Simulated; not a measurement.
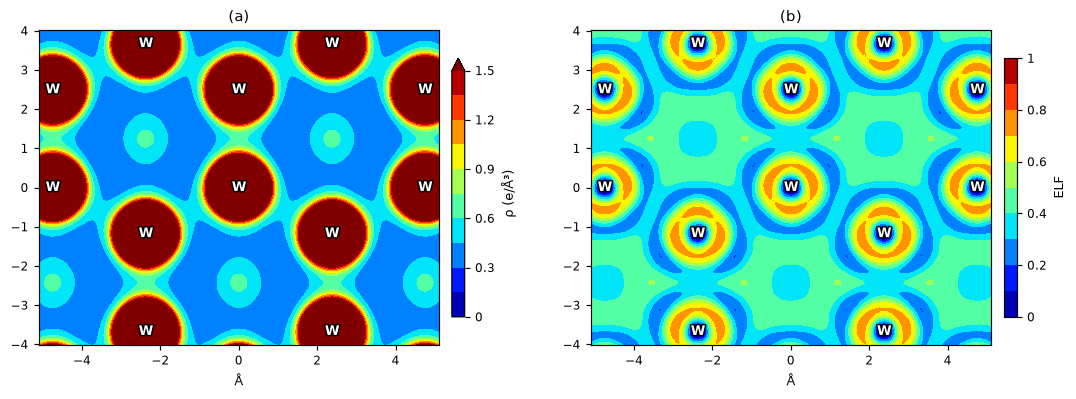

The picture shows: BW2. (a) valence pseudo-density; (b) electron localisation function on the (110) plane of the conventional cell.

Space group I4/mcm; computed pressure about 58 GPa in this cell.

Level of theory: DFT PBEsol, scalar-relativistic, plane waves, PAW.

The density is the valence pseudo-density of a PAW calculation; it isn't the true density close to the nuclei.

Q: Describe what can be read from this map.

A: The section cuts through W sites. W–W (2.50 Å): ρ is about 0.64 e/Å³ halfway; the ELF is about 0.40 at the midpoint. W–W (2.65 Å): ρ is about 0.48 e/Å³ halfway; the ELF is about 0.35 at the midpoint. Between the atoms the lowest density in this plane is 0.31 e/Å³. The features right at W lie inside the PAW spheres, where the map follows smoothed inner orbitals and isn't to be read closely.

Q: Does the calculation give a band gap?

A: It is metallic or semimetallic at this level of theory: no gap opens.

Timing: the PBEsol single point behind this (6 atoms in its input) took 7.7 s of wall time on 4 threads of Arm Neoverse V2, with a peak memory of 0.67 GiB. The host was shared, and the program was a development build.
